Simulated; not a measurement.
**CH$_{2}$AsNO: single-point calculation**

- system: CH$_{2}$AsNO
- method: RKS SPW92 (LDA)/def2-TZVPP

The geometry comes from this level: PBE0-D4/def2-TZVP.

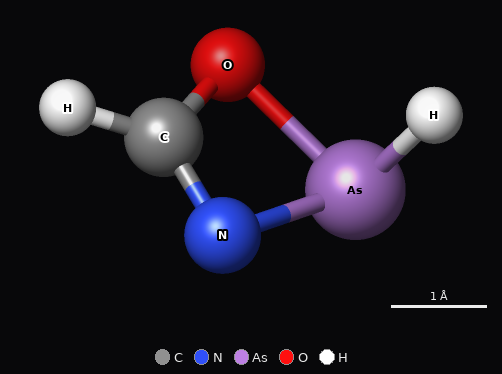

**Figure 1.** The input geometry (ball-and-stick view, seen at a tilt).

The input
```yaml
crystal:
  periodic: [false, false, false]
  atoms:
    - {symbol: C, position_ang: [0.358461, -0.318768, -0.736950]}
    - {symbol: N, position_ang: [0.206144, 0.946020, -0.611771]}
    - {symbol: As, position_ang: [-1.061861, 0.551873, 0.727434]}
    - {symbol: O, position_ang: [-0.345633, -1.082617, 0.119263]}
    - {symbol: H, position_ang: [0.991561, -0.829301, -1.464405]}
    - {symbol: H, position_ang: [-0.106673, 0.668794, 1.920330]}
basis:
  gaussian: {orbitals: def2-TZVPP}
hamiltonian: {xc: lda}
output: {orbitals: {seedname: orbitals}}
```

Run on 2 threads of Arm Neoverse V2, 23 GiB of memory available, shared host.

Launched with:
```bash
dft run in.yaml --threads 2 --pin off --events-out ev --progress --plain --max-ram 4352MiB
```

Output
```
Functional definition: SPW92
  name "SPW92"
  cite "Dirac, Proc. Camb. Phil. Soc. 26, 376 (1930) doi:10.1017/S0305004100016108"
  cite "Slater, Phys. Rev. 81, 385 (1951) doi:10.1103/PhysRev.81.385"
  cite "Perdew & Wang, Phys. Rev. B 45, 13244 (1992) doi:10.1103/PhysRevB.45.13244"
  exchange = slater_x
  correlation = pw_c
977 factors; their error is unknown
mean field evaluation 1: about -65312.1812 eV, gradient 7.6e1 eV
mean field evaluation 2: about -65171.2096 eV, gradient 2.0e2 eV
mean field evaluation 4: about -65320.2033 eV, gradient 4.0e1 eV
mean field evaluation 8: about -65323.2767 eV, gradient 4.2e-1 eV
mean field evaluation 16: about -65323.2612 eV, gradient 1.3e-3 eV
mean field -65323.26116289 eV, -2400.5855700394 hartree, gradient 6.8e-5 eV, S^2 0.000000; 0 other end points of the search recorded, 0 dependent functions left out
reference -65323.26119111 eV, -2400.5855710767 hartree; 28, 28 occupied and 141, 141 virtual orbitals, 977 factors
Total energy: -65323.26119111 eV, -2400.5855710767 hartree
```

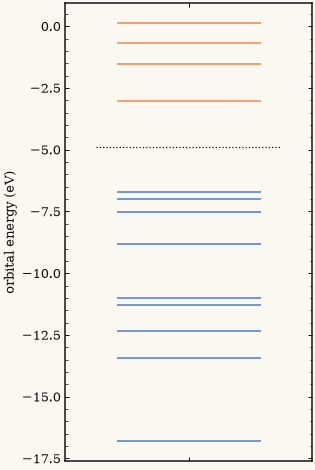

**Figure 2.** Orbital energies near the frontier; the dotted line parts filled from empty levels, and levels within 0.02 eV of each other stand side by side. Highest filled −6.72 eV, lowest empty −3.03 eV, 3.69 eV apart.

Summary

```csv
quantity,value
outcome,converged
total energy,−65323.2612 eV
SCF solution under orbital rotations,stable
HOMO,−6.72 eV
LUMO,−3.03 eV
wall time,0.95 s (CPU time 1.8 s)
peak memory,0.18 GiB
```
